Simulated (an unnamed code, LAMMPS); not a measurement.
**Hybrid functionals on glassy CaAl2Si2O8 (130 atoms)**

Aim: see how levels and forces of glassy CaAl2Si2O8 (130 atoms) change from semilocal to hybrid functionals, and at what cost.

Method: Kohn-Sham DFT, PBE, PAW (set soft_2), plane waves, in the unnamed code.

**Experiments to compare with.** A Ca0.25Al0.5Si0.5O2 glass plate was measured by high-energy x-ray diffraction at 20 K and the Si-O distance was fitted in the PDF (“Polyhedral units and network connectivity in calcium aluminosilicate glasses from high-energy x-ray diffraction”, 2000, arxiv:cond-mat/0007490): nearest Si–O distance 1.6 Å; number of O about Si 3.85; nearest Al–O distance 1.75 Å; number of O about Al 4; nearest Ca–O distance 2.36 Å (by high-energy XRD, Gaussian fit to PDF); number of O about Ca 5.2 (by high-energy XRD, Gaussian fit to PDF).

## 1. Set-up

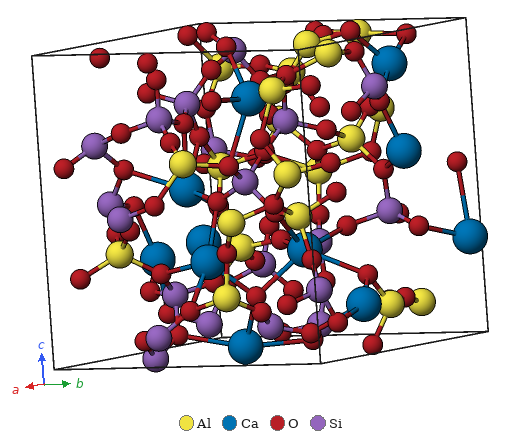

The cell as given, slightly off an axis (aluminium yellow, calcium blue, oxygen red, silicon purple). Bonds to atoms that aren't drawn are left out. Some periodic images of atoms are drawn too.

The cell holds 130 atoms: 20 Al, 10 Ca, 80 O and 20 Si. Its edges and angles: a = 11.949 Å, b = 11.949 Å, c = 11.949 Å, α = 90.0°, β = 90.0°, γ = 90.0°. 130 atoms (20 Al, 10 Ca, 80 O, 20 Si) placed at random at 2.71 g/cm³, melted at 4500 K for 20 ps at fixed volume with the Morse and Coulomb pair potential with partial charges (Pedone, Malavasi, Menziani, Cormack and Segre, J. Phys. Chem. B 110, 11780 (2006)). Quenched from 4500 K to 300 K at 10 K/ps and fixed volume, held 5 ps.

What the set-up can't give: The quench rate of 10 K/ps far exceeds what a furnace or splat quench reaches, so expect more defects and frozen-in strain than in a real sample. The starting topology of bonds comes from the classical model, and needn't be the one that DFT or experiment would give. The Brillouin zone is sampled at Γ only, in a cell whose shortest periodic width is 12 Å.

## 2. How the cell was made

A classical potential supplies the starting structure, since it reaches far longer times than DFT.

This step: classical MD, Morse and Coulomb pair potential with partial charges (Pedone, Malavasi, Menziani, Cormack and Segre, J. Phys. Chem. B 110, 11780 (2006)) (LAMMPS 22 Jul 2025 - Update 4).

Contents of in.lmp:

```
# melt-quench of Al20Ca10O80Si20
units metal
atom_style charge
boundary p p p
region box block 0 11.9487 0 11.9487 0 11.9487
create_box 4 box
mass 1 26.9815   # Al
mass 2 40.0780   # Ca
mass 3 15.9990   # O
mass 4 28.0850   # Si
create_atoms 1 random 20 373186 NULL overlap 1.5 maxtry 2000
create_atoms 2 random 10 373193 NULL overlap 1.5 maxtry 2000
create_atoms 3 random 80 373200 NULL overlap 1.5 maxtry 2000
create_atoms 4 random 20 373207 NULL overlap 1.5 maxtry 2000
pair_style hybrid/overlay pedone 5.5 coul/long 8.0
pair_coeff * * coul/long
pair_coeff 1 3 pedone 0.361581 1.900442 2.164818 0.9   # Al-O
pair_coeff 2 3 pedone 0.030211 2.241334 2.923245 5   # Ca-O
pair_coeff 3 3 pedone 0.042395 1.379316 3.618701 22   # O-O
pair_coeff 3 4 pedone 0.340554 2.006700 2.100000 1   # Si-O
set type 1 charge 1.8
set type 2 charge 1.2
set type 3 charge -1.2
set type 4 charge 2.4
kspace_style pppm 1.0e-4
neigh_modify delay 0 every 1 check yes
thermo_style custom step time temp pe press density
thermo_modify norm yes
timestep 0.002
thermo 100
min_style cg
minimize 1e-4 1e-4 200 2000
reset_timestep 0
velocity all create 4500 373187 mom yes dist gaussian
# [... 11 lines left out ...]
fix md all nvt temp 4500 300 0.2
run 210000 post no
unfix md
thermo 1250
fix md all nvt temp 300 300 0.2
run 2500 post no
unfix md
write_dump all custom glass.dump id type xs ys zs modify sort id
```

Run with:

```
lmp -in in.lmp -log none -nocite
```

Numbers of over 12 decimals in the logs are rounded to 6 here.

The program printed:

```text
LAMMPS (22 Jul 2025 - Update 4)
Created orthogonal box = (0 0 0) to (11.9487 11.9487 11.9487)
Created 20 atoms
Created 10 atoms
Created 80 atoms
Created 20 atoms
PPPM initialization ...
  G vector (1/distance) = 0.37386473
  grid = 12 12 12
  estimated relative force accuracy = 8.5561111e-05
   Step          Time           Temp          PotEng         Press         Density
         0   0              0             -2.3946838      691036.79      2.7080015
        88   0.176          0             -14.42071      -32131.576      2.7080015
Minimization stats:
  Stopping criterion = energy tolerance
  Energy initial, next-to-last, final =
     -2.39468378199795  -14.4195500677928  -14.4207102790567
  Force two-norm initial, final = 351.01896 2.1370959
  Iterations, force evaluations = 88 108
   Step          Time           Temp          PotEng         Press         Density
         0   0              4500          -14.42071       14849.611      2.7080015
       500   1              1951.8788     -14.158005     -31511.151      2.7080015
      1000   2              2138.2989     -14.170549      32746.384      2.7080015
   Step          Time           Temp          PotEng         Press         Density
      1000   2              2138.2989     -14.170549      32746.384      2.7080015
      1666   3.332          4490.8683     -13.648478      7268.911       2.7080015
      3332   6.664          4916.0485     -13.692732      56817.034      2.7080015
      4998   9.996          3892.0206     -13.662113      8862.8129      2.7080015
      6664   13.328         4214.3592     -13.767952      15966.761      2.7080015
      8330   16.66          4500.3005     -13.778202      26898.341      2.7080015
      9996   19.992         3690.1093     -13.648463      63615.028      2.7080015
[... 1 line left out ...]
   Step          Time           Temp          PotEng         Press         Density
[... 12 lines left out ...]
   Step          Time           Temp          PotEng         Press         Density
    221000   442            270.80915     -14.495138     -22603.393      2.7080015
    221250   442.5          326.44069     -14.497603     -27489.235      2.7080015
    222500   445            316.39297     -14.496417     -27508.274      2.7080015
    223500   447            289.10231     -14.496783     -33226.568      2.7080015
```

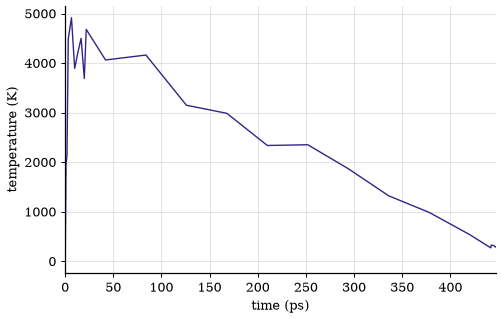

Temperature against time.

## 3. Plane-wave single point

This run is the reference for what follows, at a cutoff of 420 eV.

Contents of input.yaml:

```yaml
crystal:
  lattice:
    - [11.9487, 0.0, 0.0]
    - [0.0, 11.9487, 0.0]
    - [0.0, 0.0, 11.9487]
  atoms:
    - { symbol: Al, position: [0.03769, 0.61544, 0.9625] }
    - { symbol: Al, position: [0.75068, 0.79723, 0.44807] }
    - { symbol: Al, position: [0.26026, 0.70404, 0.64716] }
    - { symbol: Al, position: [0.38646, 0.34289, 0.31949] }
    - { symbol: Al, position: [0.03226, 0.08632, 0.86286] }
    - { symbol: Al, position: [0.03139, 0.67626, 0.72256] }
    - { symbol: Al, position: [0.9132, 0.61026, 0.2076] }
    - { symbol: Al, position: [0.26379, 0.44104, 0.71245] }
    - { symbol: Al, position: [0.97813, 0.68902, 0.45241] }
    - { symbol: Al, position: [0.31801, 0.24438, 0.57383] }
    - { symbol: Al, position: [0.05637, 0.36768, 0.84661] }
    - { symbol: Al, position: [0.12794, 0.48839, 0.5355] }
    - { symbol: Al, position: [0.05564, 0.7944, 0.10375] }
    - { symbol: Al, position: [0.91693, 0.48452, 0.63702] }
    - { symbol: Al, position: [0.47319, 0.69872, 0.97032] }
    - { symbol: Al, position: [0.79163, 0.14383, 0.34326] }
    - { symbol: Al, position: [0.95361, 0.89687, 0.60057] }
    - { symbol: Al, position: [0.93204, 0.84892, 0.86688] }
    - { symbol: Al, position: [0.32863, 0.85152, 0.12434] }
    - { symbol: Al, position: [0.75589, 0.95626, 0.96501] }
    - { symbol: Ca, position: [0.50382, 0.65566, 0.31904] }
    - { symbol: Ca, position: [0.74461, 0.6394, 0.82559] }
    - { symbol: Ca, position: [0.06907, 0.00162, 0.3099] }
    - { symbol: Ca, position: [0.57405, 0.90684, 0.14813] }
    - { symbol: Ca, position: [0.54487, 0.43391, 0.01905] }
    - { symbol: Ca, position: [0.24104, 0.85523, 0.8818] }
    - { symbol: Ca, position: [0.38955, 0.02905, 0.28791] }
    - { symbol: Ca, position: [0.36304, 0.96324, 0.61338] }
    - { symbol: Ca, position: [0.58094, 0.27875, 0.52604] }
    - { symbol: Ca, position: [0.74017, 0.44055, 0.30762] }
    - { symbol: O, position: [0.04779, 0.45901, 0.73074] }
    - { symbol: O, position: [0.42341, 0.23968, 0.67884] }
    [... 92 atom lines left out ...]
    - { symbol: Si, position: [0.55387, 0.99206, 0.83905] }
    - { symbol: Si, position: [0.26673, 0.54147, 0.05868] }
    - { symbol: Si, position: [0.7616, 0.23184, 0.00566] }
    - { symbol: Si, position: [0.61174, 0.00764, 0.48579] }
    - { symbol: Si, position: [0.30492, 0.31407, 0.94045] }
    - { symbol: Si, position: [0.95957, 0.37501, 0.08896] }
kpoints:
  mp_grid: { grid: [1, 1, 1] }
hamiltonian:
  xc: pbe
scf:
  occupations: { method: fixed }
output:
  forces: true
  stress: true
  populations: true
  dos:
    method: { smearing: { sigma: 0.08 } }
    de: 0.1
    projected: { site_lists: { Al: [Al], Ca: [Ca], O: [O], Si: [Si] } }
  eigenvalues: true
  write_density: true
  write_potential: true
  volumetric_format: npy
```

Run with:

```
dft run input.yaml --threads 5 --pin off --max-ram 81920MiB --backend cuda --events-out ev --progress --plain --runs-dir out
```

The program printed:

```text
Engine: dft, x86_64-unknown-linux-gnu
Pseudopotentials: kind: paw
Pseudopotential: Al, paw, valence charge 3, recommended cutoff 420 eV (normal), Al.paw
Pseudopotential: Ca, paw, valence charge 10, recommended cutoff 420 eV (normal), Ca.paw
Pseudopotential: O, paw, valence charge 6, recommended cutoff 420 eV (normal), O.paw
Pseudopotential: Si, paw, valence charge 4, recommended cutoff 420 eV (normal), Si.paw
Functional definition: PBE
  parameter kappa = 0.804
  parameter beta = 0.066725
  exchange = pbe_x(kappa = kappa, mu = beta*pi^2/3)
  correlation = pbe_c(beta = beta)
device memory: the entry about to start is reckoned to put 5.0 GiB on a device that reports 43.0 GiB free
GPU FFT provider: cuFFT
GPU libraries: cuBLAS 13.8.2, cuFFT 12.4.0, cuSOLVER 12.3.4
Crystal: 130 atoms, lattice volume = 1705.933 Å³
Basis set: ecut = 420 eV, 33371 PW (Γ), exchange–correlation on 160×160×160 points (8 copies of the dense FFT grid, shifted against one another)
Bands: 490, of which v1, the nominal top of the filled ones, is band 360 counted from 1 (359 counted from 0)
Symmetry: 1 space group operations
Space group: P1 (ITA 1), of the structure as read, at distance tolerance 1.2e-4 Å
k-points: 1
Non-local potential: Al, projectors of the file, l = 0: 2, l = 1: 2, l = 2: 1
Non-local potential: Ca, projectors of the file, l = 0: 3, l = 1: 2, l = 2: 2
Non-local potential: O, projectors of the file, l = 0: 2, l = 1: 2, l = 2: 1
Non-local potential: Si, projectors of the file, l = 0: 2, l = 1: 2, l = 2: 2
PAW form: soft (Blöchl's): semilocal exchange-correlation on the pseudo side does not see the compensation charge
PAW one-centre angular grid: Al, 110 points (default); XC on 64 Gauss nodes
PAW one-centre angular grid: Ca, 110 points (default); XC on 64 Gauss nodes
PAW one-centre angular grid: O, 110 points (default); XC on 64 Gauss nodes
PAW one-centre angular grid: Si, 110 points (default); XC on 64 Gauss nodes
Initial density: superposition of atomic densities (neutral atoms: chi_scale 0, normalization atom), corrected by the library's trained network
Initial wavefunctions: pseudopotential atomic-orbital guess
GPU buffer pool allocated for 512000 grid points (all kernels)
GPU transforms: local potential and band sums: pruned to the plane-wave sphere, on 80×80×80
Functional: x = pbe(κ = 0.804, μ = 0.219515), c = pbe(β = 0.066725)
SCF iter   1: F=—  HF=-87193.078927 eV  |F-HF|=—  |Δ(HF+E_count)|=         —  Δρ=1.99e-3  dr2=8.30e-2  ethr=1.77e-3  ⟨swp⟩=6.0  Hψ=1758  notcnv=0  defer=128
preconditioner: auto → Resta (q_TF=auto, 2.363 Å⁻¹)  ε∞=3.3  [insulator: Δε(μ)=3.390 eV  Ē_g=15.681 eV  n_scr=388 (ndim 8)  ℏωp=23.8 eV  f_vac=0.091  ε∞_Penn≈3.3]
SCF iter   2: F=—  HF=-87193.100995 eV  |F-HF|=—  |Δ(HF+E_count)|=   2.21e-2  Δρ=1.06e-3  dr2=2.11e-2  ethr=1.15e-5  ⟨swp⟩=3.0  Hψ=915  notcnv=0  defer=128
SCF iter   3: F=—  HF=-87193.106137 eV  |F-HF|=—  |Δ(HF+E_count)|=   5.14e-3  Δρ=4.59e-4  dr2=5.57e-3  ethr=2.93e-6  ⟨swp⟩=2.0  Hψ=609  notcnv=0  defer=128
SCF iter   4: F=—  HF=-87193.107025 eV  |F-HF|=—  |Δ(HF+E_count)|=   8.88e-4  Δρ=1.65e-4  dr2=4.68e-4  ethr=7.74e-7  ⟨swp⟩=2.0  Hψ=620  notcnv=0  defer=128
SCF iter   5: F=—  HF=-87193.105684 eV  |F-HF|=—  |Δ(HF+E_count)|=   1.34e-3  Δρ=8.01e-5  dr2=1.13e-4  ethr=6.51e-8  ⟨swp⟩=2.0  Hψ=618  notcnv=0  defer=128
SCF iter   6: F=—  HF=-87193.106605 eV  |F-HF|=—  |Δ(HF+E_count)|=   9.20e-4  Δρ=4.80e-5  dr2=3.32e-5  ethr=1.57e-8  ⟨swp⟩=2.0  Hψ=752  notcnv=0  defer=128
SCF iter   7: F=—  HF=-87193.105934 eV  |F-HF|=—  |Δ(HF+E_count)|=   6.71e-4  Δρ=1.32e-5  dr2=2.55e-6  ethr=4.62e-9  ⟨swp⟩=3.0  Hψ=720  notcnv=0  defer=128
SCF iter   8: F=—  HF=-87193.105936 eV  |F-HF|=—  |Δ(HF+E_count)|=   1.99e-6  Δρ=8.95e-6  dr2=1.14e-6  ethr=3.55e-10  ⟨swp⟩=2.0  Hψ=670  notcnv=0  defer=128
SCF iter   9: F=-87193.105936 eV  HF=-87193.105936 eV  |F-HF|=1.91e-8  |Δ(HF+E_count)|=   5.68e-9  Δρ=2.20e-6  dr2=6.68e-8  ethr=1.39e-11  ⟨swp⟩=24.0  Hψ=5361  notcnv=0
SCF 1 converged in 9 iterations: F = -87193.105936 eV  dr2 = 6.68e-8
  greatest PAW one-centre occupation: 0.995 electrons in one spin orbital (limit 2), on the Ca atom at site 23 (counted from 0), in its partial waves of l = 0
SCF converged after 9 iterations
Free energy (F): -87193.105936 eV
Harris-Foulkes:  -87193.105936 eV  (|F-HF|=1.91e-8)
Internal energy: -87193.105936 eV  (E = F + TS)
E sigma→0 (E₀):  -87193.105936 eV
Fermi energy:    4.569639 eV
--- Per-component energies (eV) ---
  E_band       = -3360.606454
  E_kinetic    = 18462.852250
  E_local      = -45075.860521  (includes V_loc(G=0)·N_el)
  E_nonlocal   = 5165.917557
  E_hartree    = 16331.367349
  E_xc         = -9260.022573
  E_vxc        = -10870.462631  (∫ρ·V_xc dr)
  E_paw        = -40904.170978  (= ΣΔE_a)
  E_vpaw       = -3705.987182  (= ΣTr[D̂ρ^β])
  E_aug_tail   = 0.203312  (compensation charges beyond the density's cutoff)
  E_ewald      = -31913.392332
  E_smearing   = -0.000000  (= −TS)
  E_closure    = -0.000000  (closes the sum)
  Σ components = -87193.105936   (vs F -87193.105936, Δ=0.00e0)
--- Forces (eV/Å), atoms counted from 1 ---
  atom   1  Al    -1.51571685     0.12056475     0.38101208
  atom   2  Al     0.05748239     0.62705319     0.03588702
  atom   3  Al     2.75279560    -2.49359326    -3.46301270
  atom   4  Al    -0.63973351    -0.16916103     0.26851508
  atom   5  Al     0.71569495     1.89662121     1.47546643
  atom   6  Al    -0.06357012     0.77309788    -0.07382993
  atom   7  Al     0.16594985    -0.97978010    -1.33547890
  atom   8  Al     0.48502024     1.42835970    -0.73043985
  atom   9  Al     1.00660444     0.58486073    -0.31903111
  atom  10  Al    -1.39681788     0.42031152     0.36894408
  atom  11  Al     0.39123096    -0.54332353    -0.35440943
  atom  12  Al     0.75756339    -0.80432725     1.14747254
  atom  13  Al    -1.54138750    -0.69253086    -0.99305481
  atom  14  Al     1.37603369    -0.59329872     0.32025496
[...]
atom 129  Si    -1.04911868     1.43610910     1.05887800
  atom 130  Si    -0.23252580    -1.12745345    -1.64471132
  max |Σ_I F_I| component: 1.14e-4 eV/Å
--- Stress (GPa, compression-positive) ---
        4.043091       0.446704       0.194648
        0.446715       3.575130       0.157106
        0.194651       0.157099       4.431189
  P = ⅓ Tr σ = 4.0165 GPa (40.165 kbar)
--- Band table (eV) ---
  k-point 0: bands = ["-35.8866", "-35.7177", "-35.6897", "-35.4179", [... 474 levels ...], "13.6416", "13.6788", "13.7404", "13.7510", "13.8003", "13.8197", "13.8593", "13.9234", "13.9396", "13.9682", "14.0024", "14.0170"]
--- Löwdin populations: 130 sites ---
  site symbol       q [e]
     0     Al      1.6554
     1     Al      1.6574
     2     Al      1.7080
[...]
129     Si      2.2428
  spilling = 0.012008 (of n_electrons = 720.000000)
```

Elapsed: 4 s, on 1 × NVIDIA H100 80GB HBM3 with 5 threads of AMD EPYC 7R13 (Zen 3), shared host; peak memory 1.2 GiB; 5.8 s of CPU time.

The column dr2 measures how far the density is from self-consistency, as an energy; F and HF (Harris–Foulkes) agree once it is small.

That memory is the host's; the program planned up to 5 GiB on the GPU.

The run gave:

```
free energy                                      : -87193.1059 eV
free energy per atom                             : -670.7162 eV/atom
SCF cycles                                       : 9
pressure                                         : 4.016 GPa
r.m.s. force component                           : 1.201 eV/Å
longest force                                    : 5.604 eV/Å
Fermi energy                                     : 4.57 eV
gap (highest filled to lowest empty level) : 3.312 eV
spilling of the projection                       : 0.01201
```

The r.m.s. force component of 1.2 eV/Å and the pressure of 4.0 GPa set the scale for the differences below.

(Part 1 of 4 ends here.)

[Logs are printed without paths, hosts, clocks, repeated set-up lines and the standing remarks that a program may print on its own settings, such as how far it seeks lower states.]

[Hosts, paths, dates, database ids (printed as entryN), source tags and the programs' standing remarks are cut or masked in the printed files.]
